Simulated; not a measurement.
# ScAl3 (Pm-3m): cost and accuracy of phonon frequencies, part 3 of 3

Wanted: the same phonon run on ScAl3 (Pm-3m) at several levels of theory.

DFT PBEsol, scalar-relativistic, plane waves, PAW; PAW set soft_1 (the session's first sound run).

So far, highest optical mode at the zone centre (no LO-TO term) (cm⁻¹): step 4 (phonons at this level, cutoff 420 eV, level PBEsol, PAW …) 338; step 6 (LDA, PAW; PAW set soft_1, cell volume -2.9 %) 343; step 8 (PBE, PAW; PAW set soft_1, cell volume +2.5 %) 329.

## (10) Phonons at this level, cutoff 420 eV, level PBE+D3(BJ), PAW; PAW set soft 1

Level of this step: DFT PBE+D3(BJ), scalar-relativistic, plane waves, PAW; PAW set soft_1.

Phonons at this level's own cell.

File input.yaml:

```yaml
crystal:
  lattice:
    - [4.049115469, 0.0, 0.0]
    - [0.0, 4.049115469, 0.0]
    - [0.0, 0.0, 4.049115469]
  atoms:
    - { symbol: Sc, position: [0.0, 0.0, 0.0] }
    - { symbol: Al, position: [0.5, 0.0, 0.5] }
    - { symbol: Al, position: [0.0, 0.5, 0.5] }
    - { symbol: Al, position: [0.5, 0.5, 0.0] }
kpoints:
  mp_grid: { grid: [12, 12, 12] }
hamiltonian:
  xc: pbe
  dispersion: d3bj
  pseudopotentials: { kind: paw, paw: { folder: soft_1 } }
scf:
  occupations: { method: methfessel_paxton, width: 0.2 }
output:
  eigenvalues: true
phonons:
  method: dfpt
```

The run is started by

```
$ dft run input.yaml --threads 4 --pin off --max-ram 16384MiB --backend cpu --events-out ev --progress --plain --runs-dir out
```

Numbers of over 12 decimals in the logs are rounded to 6 here.

What it wrote:

```text
[...]
Crystal: 4 atoms, lattice volume = 66.387 Å³
Basis set: ecut = 420 eV, 1309 PW (Γ), exchange–correlation on 60×60×60 points (8 copies of the dense FFT grid, shifted against one another)
Bands: 14, of which v1, the nominal top of the filled ones, is band 10 counted from 1 (9 counted from 0)
Symmetry: 48 space group operations
k-points: 343 of 1728 (irreducible under 8 space group operations)
[...]
ASR residual: 3.301e-5 → 0.000e0 eV/Å²; symmetrization residual: 2.630e-6 eV/Å²
  pairwise dispersion correction: d3bj (s6 = 1.0, s8 = 0.7875, a1 = 0.4289, a2_bohr = 4.4407), with the weights of each atom's references fixed at the reference crystal's, and the forces and stress that the weights' published response gives there kept as a pressure on the atom's counted neighbours (hamiltonian.dispersion)
  ASR residual per site (eV/Å²): 3.30e-5 1.26e-5 1.26e-5 1.26e-5
[...]
[key lines of the parts left out:]
SCF converged after 9 iterations
Free energy (F): -3751.665924 eV
Fermi energy:    9.528068 eV
```

The job ended after 36 s (4 threads of Arm Neoverse V1, shared host; peak memory 1.3 GiB).

The highest optical mode at the zone centre (no LO-TO term) is 351.3 cm⁻¹, +13.3 cm⁻¹ against the base run, at a volume -1.6 % from the base. Acoustic zeros apart, the lowest mode solved is real, 250 cm⁻¹.

## (11) Relaxation at the next level, cutoff 500 eV, level r2SCAN, PAW; PAW set soft 1

The meta-GGA r2SCAN uses the kinetic energy density and often gives cells nearer experiment than a GGA. The cell is relaxed at this level first, starting from the base cell; the level goes from PBEsol, PAW; PAW set soft_1 to r2SCAN, PAW; PAW set soft_1, with a cutoff of 500 eV.

This step: DFT r2SCAN, scalar-relativistic, plane waves, PAW; PAW set soft_1.

File input.yaml:

```yaml
crystal:
  lattice:
    - [4.0714763105, 0.0, 0.0]
    - [0.0, 4.0714763105, 0.0]
    - [0.0, 0.0, 4.0714763105]
  atoms:
    - { symbol: Sc, position: [0.0, 0.0, 0.0] }
    - { symbol: Al, position: [0.5, 0.0, 0.5] }
    - { symbol: Al, position: [0.0, 0.5, 0.5] }
    - { symbol: Al, position: [0.5, 0.5, 0.0] }
kpoints:
  mp_grid: { grid: [12, 12, 12] }
hamiltonian:
  xc: r2scan
  pseudopotentials: { kind: paw, paw: { folder: soft_1 } }
scf:
  occupations: { method: methfessel_paxton, width: 0.2 }
output:
  forces: true
  stress: true
  eigenvalues: true
relax:
  adjacent_minimum: "off"
  f_tol: 0.001
  max_steps: 60
  cell: { stress_tol: 0.01 }
```

What it wrote:

```text
[...]
Crystal: 4 atoms, lattice volume = 67.493 Å³
Basis set: ecut = 500 eV, 1743 PW (Γ), exchange–correlation on 120×120×120 points (64 copies of the dense FFT grid, shifted against one another)
Bands: 14, of which v1, the nominal top of the filled ones, is band 10 counted from 1 (9 counted from 0)
Symmetry: 48 space group operations
[...]
k-points: 84 of 1728
[...]
--- Relaxed structure (4 steps of the walk, 4 accepted, 1 SCFs on fresh bases) ---
[...]
cell:  # Å, volume = 68.2249 Å³
    - [4.086150, 0, 0]
    - [0, 4.086150, 0.0]
    - [0, 0.0, 4.086150]
  atoms:
    - { symbol: Sc, position: [0, 0, 0] }
    - { symbol: Al, position: [0.500000, 0, 0.500000] }
    - { symbol: Al, position: [0, 0.500000, 0.500000] }
    - { symbol: Al, position: [0.500000, 0.500000, 0] }
[key lines of the parts left out:]
SCF converged after 6 iterations
Free energy (F): -3763.756815 eV
Fermi energy:    9.275845 eV
P = ⅓ Tr σ = -0.0001 GPa (-0.001 kbar)
```

The job ended after 16 s (4 threads; peak memory 0.55 GiB).

Step by step:

| step | energy less that of the first step (eV) | largest force component (eV/Å) | pressure (GPa) | volume (Å³) |
| --- | --- | --- | --- | --- |
| 1 | 0.0000 | 0.0000 | 1.04 | 67.49 |
| 2 | -0.0009 | 0.0000 | -0.73 | 68.77 |
| 3 | -0.0022 | 0.0000 | -0.01 | 68.23 |
| 4 | -0.0022 | 0.0000 | 0.00 | 68.22 |
| 5* | -0.0024 | 0.0000 | 0.00 | 68.22 |

Relaxation steps marked * repeat the geometry before them on a plane-wave basis chosen anew for their cell, so energy and pressure can jump there.

The run keeps the 48 symmetry operations that it works with, so distortions that break them were not tested.

| conventional cell, symmetrised | before | after | change |
| --- | --- | --- | --- |
| a (Å) | 4.071 | 4.086 | +0.4 % |
| b (Å) | 4.071 | 4.086 | +0.4 % |
| c (Å) | 4.071 | 4.086 | +0.4 % |
| volume (Å³/atom) | 16.87 | 17.06 | +1.1 % |

Final coordinates:

```cif
data_structure
_symmetry_space_group_name_H-M 'P 1'
_symmetry_Int_Tables_number 1
_cell_length_a 4.0862
_cell_length_b 4.0862
_cell_length_c 4.0862
_cell_angle_alpha 90.000
_cell_angle_beta 90.000
_cell_angle_gamma 90.000
_cell_volume 68.22
loop_
_atom_site_label
_atom_site_type_symbol
_atom_site_fract_x
_atom_site_fract_y
_atom_site_fract_z
_atom_site_occupancy
Sc1 Sc 0.00000 0.00000 0.00000 1
Al2 Al 0.50000 0.00000 0.50000 1
Al3 Al 0.00000 0.50000 0.50000 1
Al4 Al 0.50000 0.50000 0.00000 1
```

The volume is 17.06 Å³/atom, +1.1 % against the base level.

The cell grew by 1.1 % in volume.

## (12) Phonons at this level, cutoff 500 eV, level r2SCAN, PAW; PAW set soft 1

Phonons at this level's own cell.

input.yaml, the sections that differ from step 11:

```yaml
crystal:
  lattice:
    - [4.0861500353, 0.0, 0.0]
    - [0.0, 4.0861500353, 0.0]
    - [0.0, 0.0, 4.0861500353]
  atoms:
    - { symbol: Sc, position: [0.0, 0.0, 0.0] }
    - { symbol: Al, position: [0.5, 0.0, 0.5] }
    - { symbol: Al, position: [0.0, 0.5, 0.5] }
    - { symbol: Al, position: [0.5, 0.5, 0.0] }
output:
  eigenvalues: true
phonons:
  method: dfpt
# kpoints, hamiltonian, scf: as in step 11
# relax: removed
```

What it wrote:

```text
[...]
Crystal: 4 atoms, lattice volume = 68.225 Å³
Basis set: ecut = 500 eV, 1743 PW (Γ), exchange–correlation on 150×150×150 points (125 copies of the dense FFT grid, shifted against one another)
Bands: 14, of which v1, the nominal top of the filled ones, is band 10 counted from 1 (9 counted from 0)
Symmetry: 48 space group operations
k-points: 518 of 1728 (irreducible under 2 space group operations, time reversal used)
[...]
k-point 1: bands = [... 6 lower, 6.5901, 7.2471, 7.2471, 7.7455, 10.6155, 10.6155, 10.6859, 10.8538]
  k-point 2: bands = [... 6 lower, 6.7411, 7.2787, 7.2787, 8.3409, 10.5001, 10.5001, 10.7487, 11.5323]
  k-point 517: bands = [... 6 lower, 4.2458, 4.4192, 5.9713, 5.9713, 5.9713, 10.3239, 12.1457, 12.1457]
[...]
ASR residual: 1.473e-4 → 0.000e0 eV/Å²; symmetrization residual: 9.660e-6 eV/Å²
  ASR residual per site (eV/Å²): 1.47e-4 1.07e-4 1.07e-4 1.07e-4
[...]
[key lines of the parts left out:]
SCF converged after 11 iterations
Free energy (F): -3763.756813 eV
Fermi energy:    9.275846 eV
```

Wall time 3 min (4 threads); peak memory 2.8 GiB.

Patterns of degenerate modes are one choice out of their space. Modes at Γ, with each element's share of the kinetic energy:

| mode | frequency (cm⁻¹) | symmetry | Sc % | Al % |
| --- | --- | --- | --- | --- |
| 1 | 0.0 | acoustic | 36 | 64 |
| 2 | 0.0 | acoustic | 36 | 64 |
| 3 | 0.0 | acoustic | 36 | 64 |
| 4 | 245.7 | T1u | 22 | 78 |
| 5 | 245.7 | T1u | 22 | 78 |
| 6 | 245.7 | T1u | 22 | 78 |
| 7 | 267.9 | T2u | 0 | 100 |
| 8 | 267.9 | T2u | 0 | 100 |
| 9 | 267.9 | T2u | 0 | 100 |
| 10 | 345.8 | T1u | 42 | 58 |
| 11 | 345.8 | T1u | 42 | 58 |
| 12 | 345.8 | T1u | 42 | 58 |

The highest optical mode at the zone centre (no LO-TO term) is 345.8 cm⁻¹, +7.8 cm⁻¹ against the base run, at a volume +1.1 % from the base. Acoustic zeros apart, the lowest mode solved is real, 246 cm⁻¹.

## (13) Comparing the runs

Times are for 4 threads of Arm Neoverse V1, shared host. Results by setting:

| no. | level | highest optical mode at the zone centre (no LO-TO term) (cm⁻¹) | volume per atom (Å³) | lowest optical zone-centre mode (cm⁻¹) | time | memory (GiB) |
| --- | --- | --- | --- | --- | --- | --- |
| 1 | PBEsol, PAW; PAW set soft_1 | 338.0 | 16.87 | 243.6 | 35 s | 1.3 |
| 2 | LDA, PAW; PAW set soft_1 | 342.8 | 16.39 | 248.3 | 35 s | 1.3 |
| 3 | PBE, PAW; PAW set soft_1 | 329.0 | 17.30 | 233.2 | 36 s | 1.3 |
| 4 | PBE+D3(BJ), PAW; PAW set soft_1 | 351.3 | 16.60 | 250.0 | 36 s | 1.3 |
| 5 | r2SCAN, PAW; PAW set soft_1 | 345.8 | 17.06 | 245.7 | 3 min | 2.8 |

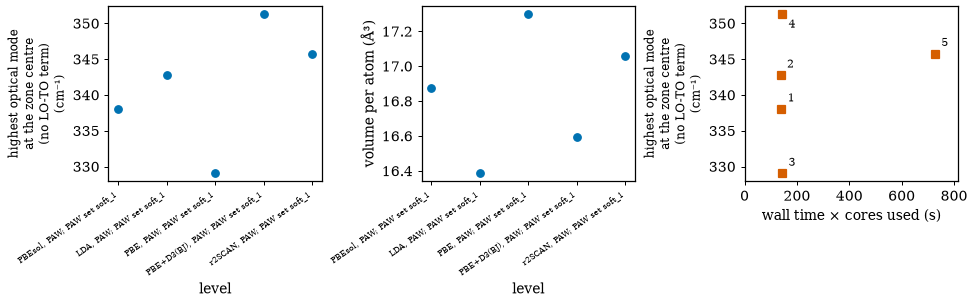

The series as plots; the last panel sets the first result against cost, with the runs numbered as in the table.

## (14) The ladder

All rungs together, with their cost.

Cost is the CPU time of the rung's last relaxation and its phonon run. Ladder, by row:

| level | volume (Å³/atom) | gap on mesh (eV) | highest optical mode at Γ (cm⁻¹) | lowest solved mode, acoustic zeros apart (cm⁻¹) | highest frequency (cm⁻¹) | zero-point energy (eV/cell) | mean ε∞ | core-minutes |
| --- | --- | --- | --- | --- | --- | --- | --- | --- |
| PBEsol, PAW; PAW set soft_1 | 16.87 | 0 | 338 | 243.6 | – | – | – | 2.6 |
| LDA, PAW; PAW set soft_1 | 16.39 | 0 | 342.8 | 248.3 | – | – | – | 2.7 |
| PBE, PAW; PAW set soft_1 | 17.3 | 0 | 329 | 233.2 | – | – | – | 2.8 |
| PBE+D3(BJ), PAW; PAW set soft_1 | 16.6 | 0 | 351.3 | 250 | – | – | – | 2.8 |
| r2SCAN, PAW; PAW set soft_1 | 17.06 | 0 | 345.8 | 245.7 | – | – | – | 12.8 |

## (15) Outcome

- highest optical mode at the zone centre (no LO-TO term), PBEsol, PAW; PAW set soft_1: 338 cm⁻¹
- highest optical mode at the zone centre (no LO-TO term), LDA, PAW; PAW set soft_1: 343 cm⁻¹
- highest optical mode at the zone centre (no LO-TO term), PBE, PAW; PAW set soft_1: 329 cm⁻¹
- highest optical mode at the zone centre (no LO-TO term), PBE+D3(BJ), PAW; PAW set soft_1: 351 cm⁻¹
- highest optical mode at the zone centre (no LO-TO term), r2SCAN, PAW; PAW set soft_1: 346 cm⁻¹

What this shows: By the CPU time of the phonon run, the cheapest rung within 2 % of the dearest one (r2SCAN, PAW; PAW set soft_1, 346 cm⁻¹) in this frequency is LDA, PAW; PAW set soft_1 (343 cm⁻¹). Cost alone does not say which rung is right; that takes a measurement or a higher method. Across the rungs the highest optical mode at the zone centre (no LO-TO term) spans 329 cm⁻¹ (PBE, PAW; PAW set soft_1) to 351 cm⁻¹ (PBE+D3(BJ), PAW; PAW set soft_1), a spread of 6.6 % of the base value, while the cell spans 16.39 (LDA, PAW; PAW set soft_1) to 17.30 Å³/atom (PBE, PAW; PAW set soft_1). The phonon runs cost from 2.2 min (LDA, PAW; PAW set soft_1) to 12 min (r2SCAN, PAW; PAW set soft_1) of CPU time. The lowest optical mode at Γ spans 233 cm⁻¹ (PBE, PAW; PAW set soft_1) to 250 cm⁻¹ (PBE+D3(BJ), PAW; PAW set soft_1). With no gap, or one that is small against the smearing, the frequencies hang on the k mesh and the smearing, most of all near Kohn anomalies. The PAW files were made for PBE and serve the other functionals too. In the phonons the program treats the change of the C6 weights of the dispersion term with coordination only in part. These are harmonic frequencies at zero temperature: anharmonic shifts, linewidths and thermal expansion are left out.

[Logs are printed without paths, hosts, clocks, repeated set-up lines and the standing remarks that a program may print on its own settings, such as how far it seeks lower states.]

[Hosts, paths, dates, database ids (printed as entryN), source tags and the programs' standing remarks are cut or masked in the printed files.]
